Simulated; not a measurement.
# EuGe₂: which moments are parallel?

EuGe₂ in the trigonal space group P3̄m1. Collinear spins, PBEsol+U. Red arrows stand for moments up, blue ones for moments down; the arrows' direction in space is only a way to draw them. Other atoms are drawn small. Thin lines mark a cell that repeats in the calculation.

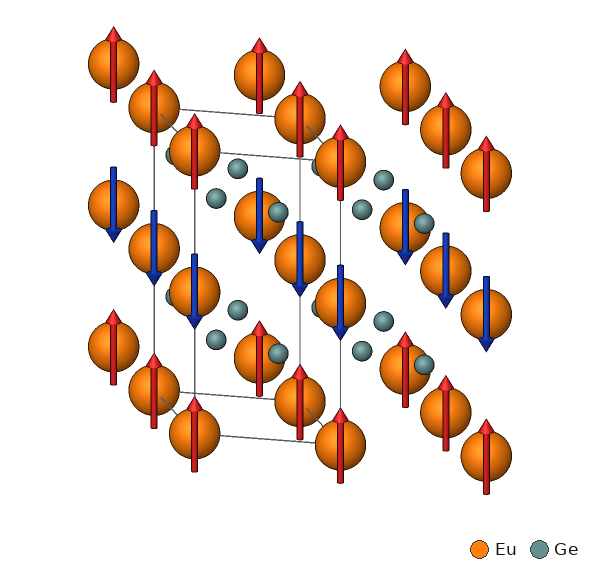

The Eu atoms carry 6.92 μB each, as the program attributes them to the atoms. Counted once each, as many moments point up as down, so the order is antiferromagnetic; the picture shows some atoms more than once. Seen from any one Eu atom, both Eu at 4.29 Å are antiparallel; all six Eu at 4.36 Å are parallel; all twelve Eu at 6.12 Å are antiparallel. Whether this order is the lowest in energy takes runs of other orders to tell.

Measured cost: 33 s on 2 threads of Arm Neoverse V1, shared host (SCF, PBEsol+U, spin-polarised, EuGe2, 6 atoms, k-mesh 10×10×5, cutoff 420 eV).
